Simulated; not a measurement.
# LaSb12Os4: elastic constants, part 3 of 3

Aim: for LaSb12Os4, relax the cell, tighten the relaxation for response calculations and get the elastic tensor.

DFT PBEsol, scalar-relativistic, plane waves, PAW. Earlier steps stand in the parts before.

**5. Strained cells: the elastic tensor**

input.yaml

```yaml
crystal:
  lattice:
    - [-4.6548869743, 4.6548869743, 4.6548869743]
    - [4.6548869743, -4.6548869743, 4.6548869743]
    - [4.6548869743, 4.6548869743, -4.6548869743]
  atoms:
    - { symbol: La, position: [0.0, 0.0, 0.0] }
    - { symbol: Sb, position: [0.339909189, 0.1569880425, 0.4968972315] }
    - { symbol: Sb, position: [0.660090811, 0.8430119575, 0.5031027685] }
    - { symbol: Sb, position: [0.660090811, 0.1569880425, 0.8170788536] }
    - { symbol: Sb, position: [0.339909189, 0.8430119575, 0.1829211464] }
    - { symbol: Sb, position: [0.1829211464, 0.339909189, 0.8430119575] }
    - { symbol: Sb, position: [0.8170788536, 0.660090811, 0.1569880425] }
    - { symbol: Sb, position: [0.5031027685, 0.660090811, 0.8430119575] }
    - { symbol: Sb, position: [0.4968972315, 0.339909189, 0.1569880425] }
    - { symbol: Sb, position: [0.8430119575, 0.5031027685, 0.660090811] }
    - { symbol: Sb, position: [0.1569880425, 0.4968972315, 0.339909189] }
    - { symbol: Sb, position: [0.8430119575, 0.1829211464, 0.339909189] }
    - { symbol: Sb, position: [0.1569880425, 0.8170788536, 0.660090811] }
    - { symbol: Os, position: [0.0, 0.0, 0.5] }
    - { symbol: Os, position: [0.5, 0.5, 0.5] }
    - { symbol: Os, position: [0.0, 0.5, 0.0] }
    - { symbol: Os, position: [0.5, 0.0, 0.0] }
basis:
  ecutwfc: 420
kpoints:
  mp_grid: { grid: [6, 6, 6] }
hamiltonian:
  xc: pbesol
scf:
  occupations: { method: fermi_dirac, width: 0.15 }
output:
  forces: true
  stress: true
  eigenvalues: true
elastic:
  mode: relaxed_ion
  amplitude: 0.005
  stencil: two_point
```

Run with:

```bash
dft run input.yaml --threads 8 --pin off --max-ram 22528MiB --backend cpu --events-out ev --progress --plain --runs-dir out
```

Log:

```text
Warning: RAYON_NUM_THREADS=8 ignored (pool sized by the plan → 8); use --threads N
band count auto-derived: 164 (N_el = 255.0; filled up to band 128; 153 by the electrons, moments and atoms)
[... 8 set-up lines as earlier in the session ...]
Crystal: 17 atoms, lattice volume = 403.448 Å³
Basis set: ecut = 420 eV, 7935 PW (Γ), exchange–correlation on 108×108×108 points (8 copies of the dense FFT grid, shifted against one another)
Bands: 164, of which v1, the nominal top of the filled ones, is band 128 counted from 1 (127 counted from 0)
[... 2 set-up lines as earlier in the session ...]
k-points: 18 of 216
[... 13 set-up lines as earlier in the session ...]
SCF iter   1: F=—  HF=-128066.301971 eV  |F-HF|=—  |Δ(HF+E_count)|=         —  Δρ=4.41e-3  dr2=7.61e-2  ethr=1.77e-3  ⟨swp⟩=6.7  Hψ=11360  notcnv=0  defer=4
preconditioner: auto → Kerker (q_TF=auto, 2.527 Å⁻¹)  [metal: Δε(μ)=0.177 eV  Ē_g=8.218 eV  σ=0.150 eV  W_gap=0.29  n_scr=134 (ndim 8)  ℏωp=18.6 eV  f_vac=0.000  D(μ)=5.37/eV (n_scr^D=18)]
SCF iter   2: F=—  HF=-128066.291458 eV  |F-HF|=—  |Δ(HF+E_count)|=   1.05e-2  Δρ=2.25e-3  dr2=2.08e-2  ethr=2.99e-5  ⟨swp⟩=2.9  Hψ=5403  notcnv=0  defer=4
SCF iter   3: F=—  HF=-128066.288769 eV  |F-HF|=—  |Δ(HF+E_count)|=   2.69e-3  Δρ=3.96e-4  dr2=8.28e-4  ethr=8.15e-6  ⟨swp⟩=2.9  Hψ=5002  notcnv=0  defer=4
SCF iter   4: F=—  HF=-128066.288769 eV  |F-HF|=—  |Δ(HF+E_count)|=   2.99e-7  Δρ=8.79e-5  dr2=4.72e-5  ethr=3.25e-7  ⟨swp⟩=2.0  Hψ=4858  notcnv=0  defer=4
SCF iter   5: F=—  HF=-128066.288811 eV  |F-HF|=—  |Δ(HF+E_count)|=   4.26e-5  Δρ=3.31e-5  dr2=4.23e-6  ethr=1.85e-8  ⟨swp⟩=2.2  Hψ=4894  notcnv=0  defer=4
SCF iter   6: F=—  HF=-128066.288680 eV  |F-HF|=—  |Δ(HF+E_count)|=   1.31e-4  Δρ=1.00e-5  dr2=6.45e-7  ethr=1.66e-9  ⟨swp⟩=2.0  Hψ=4826  notcnv=0  defer=4
SCF iter   7: F=—  HF=-128066.288680 eV  |F-HF|=—  |Δ(HF+E_count)|=   3.71e-9  Δρ=2.79e-6  dr2=7.74e-8  ethr=2.53e-10  ⟨swp⟩=2.6  Hψ=5083  notcnv=0  defer=4
SCF iter   8: F=—  HF=-128066.288680 eV  |F-HF|=—  |Δ(HF+E_count)|=   4.25e-9  Δρ=7.91e-7  dr2=7.71e-9  ethr=3.04e-11  ⟨swp⟩=2.1  Hψ=4226  notcnv=0  defer=4
SCF iter   9: F=—  HF=-128066.288680 eV  |F-HF|=—  |Δ(HF+E_count)|=  8.73e-10  Δρ=3.01e-7  dr2=7.72e-10  ethr=3.02e-12  ⟨swp⟩=2.4  Hψ=4898  notcnv=0  defer=4
SCF iter  10: F=—  HF=-128066.288680 eV  |F-HF|=—  |Δ(HF+E_count)|=  1.46e-10  Δρ=8.29e-8  dr2=5.80e-11  ethr=3.03e-13 (applied; sched 1.00e-12)  ⟨swp⟩=2.0  Hψ=4878  notcnv=0  defer=4
SCF iter  11: F=—  HF=-128066.288680 eV  |F-HF|=—  |Δ(HF+E_count)|=  2.91e-11  Δρ=2.82e-8  dr2=3.83e-12  ethr=2.27e-14 (applied; sched 1.00e-12)  ⟨swp⟩=2.1  Hψ=4861  notcnv=0  defer=63
SCF iter  12: F=—  HF=-128066.288680 eV  |F-HF|=—  |Δ(HF+E_count)|=  5.82e-11  Δρ=8.99e-9  dr2=3.91e-13  ethr=1.50e-15 (applied; sched 1.00e-12)  ⟨swp⟩=2.0  Hψ=4919  notcnv=0  defer=69
SCF iter  13: F=-128066.288680 eV  HF=-128066.288680 eV  |F-HF|=5.82e-11  |Δ(HF+E_count)|=  2.91e-11  Δρ=1.86e-9  dr2=1.93e-14  ethr=1.00e-12  ⟨swp⟩=9.2  Hψ=11829  notcnv=0
SCF 1 converged in 13 iterations: F = -128066.288680 eV  dr2 = 1.93e-14
relax step   1: F+E_penalty+E_count = -128066.28868008 eV  Δ(F+E_penalty+E_count) = +0.000e0 eV  max|allowed force component| = 7.443e-4 eV/Å  Δτ_max = 0.0000 Å  (13 SCF iters, accepted)
[... from here on, the SCF cycles and remarks between the steps are left out ...]
relax step   2: F+E_penalty+E_count = -128066.28867599 eV  Δ(F+E_penalty+E_count) = +4.095e-6 eV  max|allowed force component| = 2.243e-3 eV/Å  Δτ_max = 0.0003 Å  (12 SCF iters, rejected (line search))
relax step   3: F+E_penalty+E_count = -128066.28868056 eV  Δ(F+E_penalty+E_count) = -4.727e-7 eV  max|allowed force component| = 1.038e-5 eV/Å  Δτ_max = 0.0001 Å  (9 SCF iters, accepted)
relax step   1: F+E_penalty+E_count = -128066.28080368 eV  Δ(F+E_penalty+E_count) = +0.000e0 eV  max|allowed force component| = 4.803e-2 eV/Å  Δτ_max = 0.0000 Å  (14 SCF iters, accepted)
relax step   2: F+E_penalty+E_count = -128066.28151970 eV  Δ(F+E_penalty+E_count) = -7.160e-4 eV  max|allowed force component| = 7.878e-3 eV/Å  Δτ_max = 0.0047 Å  (11 SCF iters, accepted)
relax step   3: F+E_penalty+E_count = -128066.28154289 eV  Δ(F+E_penalty+E_count) = -2.319e-5 eV  max|allowed force component| = 6.739e-4 eV/Å  Δτ_max = 0.0010 Å  (10 SCF iters, accepted)
relax step   4: F+E_penalty+E_count = -128066.28154311 eV  Δ(F+E_penalty+E_count) = -2.247e-7 eV  max|allowed force component| = 6.937e-5 eV/Å  Δτ_max = 0.0001 Å  (12 SCF iters, accepted)
relax step   5: F+E_penalty+E_count = -128066.28154312 eV  Δ(F+E_penalty+E_count) = -1.368e-9 eV  max|allowed force component| = 1.648e-6 eV/Å  Δτ_max = 0.0000 Å  (10 SCF iters, accepted)
relax step   1: F+E_penalty+E_count = -128066.28092233 eV  Δ(F+E_penalty+E_count) = +0.000e0 eV  max|allowed force component| = 4.542e-2 eV/Å  Δτ_max = 0.0000 Å  (14 SCF iters, accepted)
relax step   2: F+E_penalty+E_count = -128066.28159140 eV  Δ(F+E_penalty+E_count) = -6.691e-4 eV  max|allowed force component| = 1.619e-3 eV/Å  Δτ_max = 0.0045 Å  (11 SCF iters, accepted)
relax step   3: F+E_penalty+E_count = -128066.28159293 eV  Δ(F+E_penalty+E_count) = -1.526e-6 eV  max|allowed force component| = 1.368e-4 eV/Å  Δτ_max = 0.0002 Å  (9 SCF iters, accepted)
relax step   4: F+E_penalty+E_count = -128066.28159293 eV  Δ(F+E_penalty+E_count) = -6.417e-9 eV  max|allowed force component| = 1.165e-5 eV/Å  Δτ_max = 0.0000 Å  (10 SCF iters, accepted)
relax step   1: F+E_penalty+E_count = -128066.28656014 eV  Δ(F+E_penalty+E_count) = +0.000e0 eV  max|allowed force component| = 4.545e-2 eV/Å  Δτ_max = 0.0000 Å  (12 SCF iters, accepted)
relax step   2: F+E_penalty+E_count = -128066.28698868 eV  Δ(F+E_penalty+E_count) = -4.285e-4 eV  max|allowed force component| = 2.594e-2 eV/Å  Δτ_max = 0.0019 Å  (10 SCF iters, accepted)
relax step   3: F+E_penalty+E_count = -128066.28715042 eV  Δ(F+E_penalty+E_count) = -1.617e-4 eV  max|allowed force component| = 2.278e-3 eV/Å  Δτ_max = 0.0021 Å  (9 SCF iters, accepted)
relax step   4: F+E_penalty+E_count = -128066.28715312 eV  Δ(F+E_penalty+E_count) = -2.699e-6 eV  max|allowed force component| = 8.949e-4 eV/Å  Δτ_max = 0.0007 Å  (9 SCF iters, accepted)
relax step   5: F+E_penalty+E_count = -128066.28715349 eV  Δ(F+E_penalty+E_count) = -3.699e-7 eV  max|allowed force component| = 7.160e-5 eV/Å  Δτ_max = 0.0002 Å  (12 SCF iters, accepted)
relax step   6: F+E_penalty+E_count = -128066.28715349 eV  Δ(F+E_penalty+E_count) = +1.601e-10 eV  max|allowed force component| = 6.853e-5 eV/Å  Δτ_max = 0.0000 Å  (10 SCF iters, rejected (line search))
relax step   7: F+E_penalty+E_count = -128066.28715349 eV  Δ(F+E_penalty+E_count) = -2.387e-9 eV  max|allowed force component| = 1.252e-5 eV/Å  Δτ_max = 0.0000 Å  (10 SCF iters, accepted)
relax step   1: F+E_penalty+E_count = -128066.28656014 eV  Δ(F+E_penalty+E_count) = +0.000e0 eV  max|allowed force component| = 4.545e-2 eV/Å  Δτ_max = 0.0000 Å  (12 SCF iters, accepted)
relax step   2: F+E_penalty+E_count = -128066.28715320 eV  Δ(F+E_penalty+E_count) = -5.931e-4 eV  max|allowed force component| = 8.917e-4 eV/Å  Δτ_max = 0.0036 Å  (10 SCF iters, accepted)
relax step   3: F+E_penalty+E_count = -128066.28715349 eV  Δ(F+E_penalty+E_count) = -2.834e-7 eV  max|allowed force component| = 7.023e-5 eV/Å  Δτ_max = 0.0002 Å  (12 SCF iters, accepted)
relax step   4: F+E_penalty+E_count = -128066.28715349 eV  Δ(F+E_penalty+E_count) = -1.906e-9 eV  max|allowed force component| = 7.551e-6 eV/Å  Δτ_max = 0.0000 Å  (9 SCF iters, accepted)
iter 1 solved again at ethr=1.00e-12 eV; its pass at ethr=3.10e-3 eV (dr2=6.01e-12 eV) is discarded
SCF iter   1: F=—  HF=-128066.287130 eV  |F-HF|=—  |Δ(HF+E_count)|=         —  Δρ=4.56e-8  dr2=2.18e-12  ethr=1.00e-12  ⟨swp⟩=2.9  Hψ=45956  notcnv=0
SCF iter   2: F=—  HF=-128066.287153 eV  |F-HF|=—  |Δ(HF+E_count)|=   2.39e-5  Δρ=2.03e-8  dr2=3.67e-13  ethr=8.55e-16 (applied; sched 1.00e-12)  ⟨swp⟩=4.0  Hψ=31820  notcnv=0
SCF iter   3: F=—  HF=-128066.287153 eV  |F-HF|=—  |Δ(HF+E_count)|=    0.00e0  Δρ=1.40e-8  dr2=1.83e-13  ethr=1.44e-16 (applied; sched 1.00e-12)  ⟨swp⟩=1.0  Hψ=11152  notcnv=0
iter 4 did not close the SCF: its close was put off for the readings that it lacked (scf_convergence_deferred on its scf_iter line)
SCF iter   4: F=-128066.287153 eV  HF=-128066.287153 eV  |F-HF|=1.46e-11  |Δ(HF+E_count)|=  2.91e-11  Δρ=7.23e-9  dr2=5.34e-14  ethr=7.18e-17 (applied; sched 1.00e-12)  ⟨swp⟩=2.0  Hψ=15504  notcnv=0
iter 5 did not close the SCF: its close was put off for the readings that it lacked (scf_convergence_deferred on its scf_iter line)
SCF iter   5: F=-128066.287153 eV  HF=-128066.287153 eV  |F-HF|=2.91e-11  |Δ(HF+E_count)|=  1.46e-11  Δρ=5.39e-9  dr2=3.05e-14  ethr=3.92e-17 (applied; sched 1.00e-12)  ⟨swp⟩=1.0  Hψ=11152  notcnv=0
iter 6 did not close the SCF: its close was put off for the readings that it lacked (scf_convergence_deferred on its scf_iter line)
SCF iter   6: F=-128066.287153 eV  HF=-128066.287153 eV  |F-HF|=4.37e-11  |Δ(HF+E_count)|=  1.46e-11  Δρ=4.73e-9  dr2=2.34e-14  ethr=3.92e-17 (applied; sched 1.00e-12)  ⟨swp⟩=1.0  Hψ=11152  notcnv=0
iter 7 did not close the SCF: its close was put off for the readings that it lacked (scf_convergence_deferred on its scf_iter line)
SCF iter   7: F=-128066.287153 eV  HF=-128066.287153 eV  |F-HF|=7.28e-11  |Δ(HF+E_count)|=  1.46e-11  Δρ=3.77e-9  dr2=1.49e-14  ethr=3.92e-17 (applied; sched 1.00e-12)  ⟨swp⟩=1.0  Hψ=11152  notcnv=0
SCF iter   8: F=-128066.287153 eV  HF=-128066.287153 eV  |F-HF|=1.46e-11  |Δ(HF+E_count)|=  2.91e-11  Δρ=3.16e-9  dr2=1.05e-14  ethr=1.00e-12  ⟨swp⟩=1.1  Hψ=22874  notcnv=0
SCF 28 converged in 8 iterations: F = -128066.287153 eV  dr2 = 1.05e-14
SCF converged after 14 iterations
Free energy (F): -128066.288681 eV
Harris-Foulkes:  -128066.288681 eV  (|F-HF|=0.00e0)
Internal energy: -128065.852898 eV  (E = F + TS)
E sigma→0 (E₀):  -128066.070789 eV
Entropy (-TS):   -0.435782 eV (-25.634 meV/atom)
Fermi energy:    13.249826 eV
--- Per-component energies (eV) ---
  E_band       = -2366.076098
  E_kinetic    = 4958.588812
  E_local      = -23839.255859  (includes V_loc(G=0)·N_el)
  E_nonlocal   = 4493.020369
  E_hartree    = 10679.901729
  E_xc         = -2856.751078
  E_vxc        = -2452.790522  (∫ρ·V_xc dr)
  E_paw        = -94870.235598  (= ΣΔE_a)
  E_vpaw       = -6885.442054  (= ΣTr[D̂ρ^β])
  E_aug_tail   = -0.000303  (compensation charges beyond the density's cutoff)
  E_ewald      = -26636.264496
  E_core_change = 5.143526  (= ΣΔE_core)
  E_smearing   = -0.435782  (= −TS)
  E_closure    = -0.000000  (closes the sum)
  Σ components = -128066.288681   (vs F -128066.288681, Δ=0.00e0)
--- Forces (eV/Å), atoms counted from 1 ---
  atom   1  La    -0.00000000    -0.00000000     0.00000000
  atom   2  Sb     0.00001038     0.00000899    -0.00000000
  atom   3  Sb    -0.00001038    -0.00000899    -0.00000000
  atom   4  Sb     0.00001038    -0.00000899    -0.00000000
  atom   5  Sb    -0.00001038     0.00000899     0.00000000
  atom   6  Sb     0.00000000    -0.00001038     0.00000899
  atom   7  Sb    -0.00000000     0.00001038    -0.00000899
  atom   8  Sb     0.00000000    -0.00001038    -0.00000899
  atom   9  Sb    -0.00000000     0.00001038     0.00000899
  atom  10  Sb    -0.00000899    -0.00000000    -0.00001038
  atom  11  Sb     0.00000899     0.00000000     0.00001038
  atom  12  Sb     0.00000899    -0.00000000    -0.00001038
  atom  13  Sb    -0.00000899     0.00000000     0.00001038
  atom  14  Os     0.00000000    -0.00000000     0.00000000
  atom  15  Os     0.00000000    -0.00000000     0.00000000
  atom  16  Os     0.00000000    -0.00000000    -0.00000000
  atom  17  Os     0.00000000    -0.00000000     0.00000000
  max |Σ_I F_I| component: 7.77e-18 eV/Å
--- Stress (GPa, compression-positive) ---
       -0.004992      -0.000000       0.000000
       -0.000000      -0.004992       0.000000
        0.000000       0.000000      -0.004992
  P = ⅓ Tr σ = -0.0050 GPa (-0.050 kbar)
--- Band table (eV; the first three rows and the last of 18) ---
  k-point 0: bands = ["-71.8733", "-71.8733", "-71.8733", "-71.8733", "-31.3702", "-31.3702", "-31.3702", "-31.3690", "-31.3690", "-31.3690", "-31.3679", "-31.3679", "-31.3652", "-31.3652", "-31.3652", "-31.3645", "-19.7645", "-15.4326", "-15.4326", "-15.4211", "-15.3759", "-15.3759", "-15.3709", "-15.3709", "-15.3709", "-15.3651", "-15.3482", "-15.3482", "-15.3482", "-15.3269", "-15.3269", "-15.3269", "-15.3151", "-15.3151", "-15.3151", "-15.2925", "-15.2925", "-15.2925", "-15.2878", "-15.2878", "-15.2878", "-15.2852", "-15.2852", "-15.2825", "-15.2825", "-15.2825", "-15.2766", "-15.2754", "-15.2754", "-15.2754", "-15.2699", "-15.2699", "-15.2699", "-15.2515", "-15.2515", "-15.2515", "-15.2374", "-15.2374", "-15.2356", "-15.2301", "-15.2301", "-15.2301", "-15.2272", "-15.2218", "-15.2218", "-15.2218", "-15.2199", "-15.2199", "-15.2103", "-15.2103", "-15.2103", "-15.2041", "-15.2041", "-15.2041", "-15.2037", "-15.2037", "-15.2037", "-3.5215", "-3.5215", "-3.5215", "0.9592", "2.9813", "2.9813", "3.9588", "3.9588", "3.9588", "4.2892", "4.2892", "4.2892", "4.3871", "4.3871", "4.3871", "7.9127", "8.0220", "8.0220", "8.7187", "8.7187", "8.7187", "9.6317", "9.6317", "9.6317", "9.8056", "10.0220", "10.0220", "10.0220", "10.9048", "10.9048", "11.0109", "11.0109", "11.0109", "11.3756", "11.3756", "11.3756", "11.4346", "11.4346", "11.4346", "11.9516", "11.9516", "11.9516", "11.9900", "11.9900", "11.9900", "12.6034", "12.6034", "12.8293", "12.8293", "13.4334", "13.5961", "14.4203", "14.4203", "14.4203", "14.7031", "14.7031", "14.7507", "14.7507", "14.7507", "14.9807", "14.9807", "14.9807", "15.2121", "15.2872", "15.2872", "15.2872", "15.3887", "15.3887", "15.3887", "16.7155", "16.7155", "16.7155", "17.2189", "17.2189", "17.3039", "17.6458", "17.6458", "17.6458", "18.5094", "18.5094", "18.5094", "18.6809", "18.6809", "18.6809", "19.5029", "19.5029", "19.5029"]
[... 3 lines left out ...]
--- Elastic constants: 2 strain directions × 2 members + reference (group order 24) ---
  dense FFT box of the reference and of every strained cell: 54×54×54
  strains applied: 11, 23; error gains: componentwise 1.00 (the most a stress slope's error grows in a printed constant), spectral 1.73 (1 for all six strains in a standard setting)
  reference relaxed by the batch: 3 steps; max|allowed force component| 7.44e-4 eV/Å at the deck's positions, 1.04e-5 at the last accepted step, 1.04e-5 by the solve of record
  largest displacement 7.9e-5 Å; the constants are those of the deck's cell at these positions:
  atoms:
    - { symbol: La, position: [3.853405763411538e-22, 6.850499134953847e-22, 3.8534057634115273e-22] }
    - { symbol: Sb, position: [0.3399024083210379, 0.15699308205380558, 0.4968954903748435] }
    - { symbol: Sb, position: [0.6600975916789622, 0.8430069179461944, 0.5031045096251565] }
    - { symbol: Sb, position: [0.6600975916789621, 0.1569930820538056, 0.8170906737327677] }
    - { symbol: Sb, position: [0.3399024083210379, 0.8430069179461944, 0.18290932626723233] }
    - { symbol: Sb, position: [0.18290932626723228, 0.33990240832103785, 0.8430069179461944] }
    - { symbol: Sb, position: [0.8170906737327677, 0.6600975916789621, 0.1569930820538056] }
    - { symbol: Sb, position: [0.5031045096251565, 0.6600975916789622, 0.8430069179461944] }
    - { symbol: Sb, position: [0.4968954903748435, 0.3399024083210379, 0.15699308205380558] }
    - { symbol: Sb, position: [0.8430069179461944, 0.5031045096251565, 0.6600975916789622] }
    - { symbol: Sb, position: [0.15699308205380563, 0.4968954903748435, 0.33990240832103785] }
    - { symbol: Sb, position: [0.8430069179461945, 0.18290932626723236, 0.3399024083210379] }
    - { symbol: Sb, position: [0.15699308205380558, 0.8170906737327677, 0.6600975916789621] }
    - { symbol: Os, position: [0.0, 0.0, 0.5] }
    - { symbol: Os, position: [0.5, 0.5, 0.5] }
    - { symbol: Os, position: [0.0, 0.5, 0.0] }
    - { symbol: Os, position: [0.5, 0.0, 0.0] }
  C = ∂σ_k/∂η_j (tension-positive GPa; Voigt order 11 22 33 23 13 12):
       227.116     54.030     54.029      0.000      0.000     -0.000
        54.029    227.116     54.030      0.000      0.000     -0.000
        54.030     54.029    227.116      0.000      0.000     -0.000
        -0.000      0.000     -0.000     49.658     -0.000      0.000
        -0.000      0.000      0.000      0.000     49.658     -0.000
        -0.000      0.000     -0.000     -0.000     -0.000     49.658
  reference stress σ⁰ (GPa):      0.005      0.005      0.005     -0.000     -0.000      0.000
  C* (energy form; C + prestress term) asymmetry max|C*_kj − C*_jk| = 1.782e-3 GPa — a small one proves nothing (zero by symmetry where the batch's group is 432, −43m or m−3m); a large one is finite-difference/SCF noise where every solve meets its electron count
  moduli (Voigt/Reuss/Hill, GPa): K = 111.73/111.73/111.73   G = 64.41/59.86/62.14   E = 157.26   ν = 0.265
  mechanically stable: yes (min eigenvalue of sym C = 49.66 GPa)
  strain η (Voigt 11):  stress-route row diagonal C_11 = 227.12 GPa, energy-path curvature d²(F+E_count+ΔE)/dδ²/Ω₀ = 227.10 GPa
         δ    σ_11 (GPa)             F (eV)   n_scf  n_hpsi   n_pw
    -5.000e-3      -1.1507     -128066.2815431       8  111345   7881   relax 5 steps, max|allowed force component| 1.65e-6 eV/Å
     5.000e-3       1.1205     -128066.2815929       8  111286   7967   relax 4 steps, max|allowed force component| 1.16e-5 eV/Å
  strain η (Voigt 23):  stress-route row diagonal C_44 = 49.66 GPa, energy-path curvature d²(F+E_count+ΔE)/dδ²/Ω₀ = 49.67 GPa
         δ    σ_23 (GPa)             F (eV)   n_scf  n_hpsi   n_pw
    -5.000e-3      -0.2483     -128066.2871535       8  163585   7921   relax 7 steps, max|allowed force component| 1.25e-5 eV/Å
     5.000e-3       0.2483     -128066.2871535       8  163438   7921   relax 4 steps, max|allowed force component| 7.55e-6 eV/Å
```

Run time: 27 min. Hardware: 8 threads of Intel Xeon at 2.50GHz (Skylake/Cascade Lake), shared host; peak memory 5 GiB.

Derived from the tensor and the density, 9.717 g/cm³, with v_l = √((B+4G/3)/ρ), v_t = √(G/ρ), v_m = [(2/v_t³+1/v_l³)/3]^(−1/3) and Θ = (ħ/k_B)·v_m·(6π²n/V)^(1/3):

| quantity | value |
| --- | --- |
| bulk modulus B | 111.7 GPa |
| shear modulus G | 62.1 GPa |
| B/G | 1.80 |
| universal anisotropy index | 0.38 |
| sound speeds v_l, v_t | 4475, 2529 m/s |
| Debye temperature Θ | 291 K |

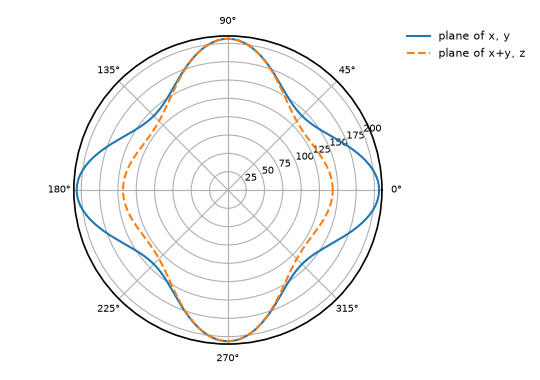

Young's modulus (GPa, as the radius) by direction in planes through the Cartesian axes; the angle runs from the first direction named to the second, and planes that repeat another are left out.

**6. Results**

What follows sums up all 3 parts. Changes of volume or cell count from the first structure of part 1.

| quantity | value |
| --- | --- |
| relaxed cell (conventional) | a = 9.310 Å, b = 9.310 Å, c = 9.310 Å, α = 90.00°, β = 90.00°, γ = 90.00° |
| space group (0.01 Å) | Im-3 (No. 204) |
| volume | 23.73 Å³/atom |
| C11, C12, C44 (relaxed-ion) | 227, 54, 50 GPa |
| B, G, E (Hill) (relaxed-ion) | 112, 62, 157 GPa |
| Poisson ratio (relaxed-ion) | 0.27 |
| Debye temperature | 291 K |

In words: Relaxation lowered the volume by 1.8 %. Measured lattice constant a of LaSb12Os4: 9.309 Å (powder; “Anomalous low temperature state of CeOs4Sb12: Magnetic field and La-impurity study”, 2004, arxiv:cond-mat/0407384). This calculation gives 9.310 Å (0.0 %). That is the cell relaxed with PBEsol, without thermal expansion or zero-point motion. The tensor is positive definite (least eigenvalue 50 GPa), so the crystal resists every homogeneous strain. By Pugh's rule of thumb B/G = 1.80 (over 1.75) points to a ductile solid; Young's modulus ranges from about 130 to 206 GPa with direction. Spin-orbit coupling is left out for La, Os, Sb.
